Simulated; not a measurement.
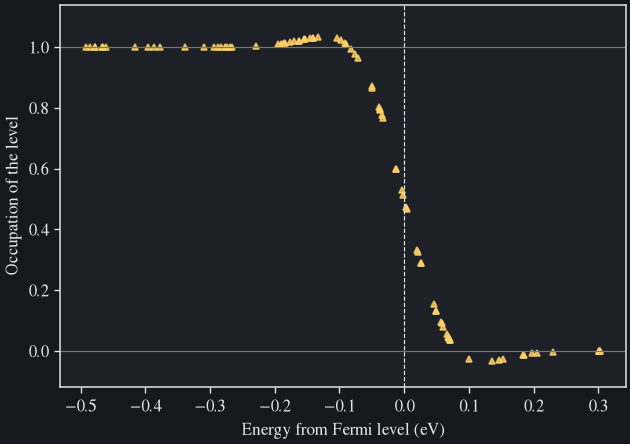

Occupations of the one-electron levels of the k mesh against their energy, from a run on Pd, space group Fm-3m, 1 atom in the cell, with the program.

### Which smearing scheme was used (Fermi-Dirac, Gaussian, Methfessel-Paxton or cold), and about what width?

Methfessel-Paxton smearing with a width of 0.1 eV. The occupations overshoot on both sides, up to 1.034 below the Fermi level and down to −0.033 above it; for the first-order scheme these extremes (±0.035) lie 1.22 widths, here 0.12 eV, from the Fermi level.

Run time: the run behind this took 9 s (wall time) on one thread of Arm Neoverse V1. The host was shared with other jobs. The program was a development build.
